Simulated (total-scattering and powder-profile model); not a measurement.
# Thermal motion in the pair distribution function of CaIn₂As₂

CaIn₂As₂ in the hexagonal space group P6₃/mmc, with a = 4.148 Å and c = 17.726 Å. G(r) was computed for X-rays from the same positions with three strengths of thermal motion, and cut at Q = 20 Å⁻¹.

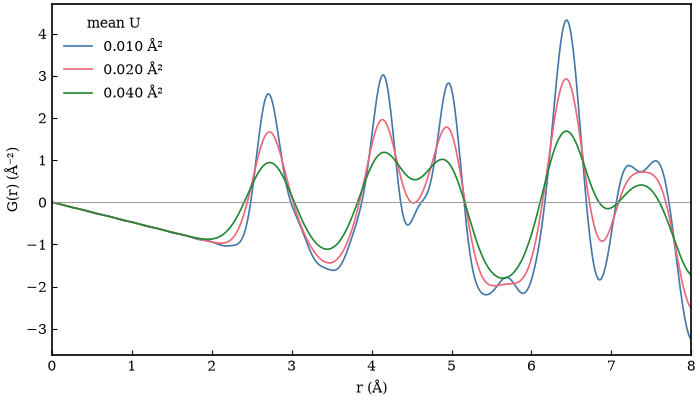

The highest peak shown, at 6.44 Å, sinks from 4.3 to 1.7 Å⁻² as the mean square displacement of the atoms (along one direction) goes from 0.010 to 0.040 Å². A pair's distance spreads by the displacements of both atoms, so its peak has the variance Uᵢ + Uⱼ; the number of pairs, and with it the area, stays. In this model the atoms move independently. Real neighbours move partly together, which keeps the first peaks sharper.
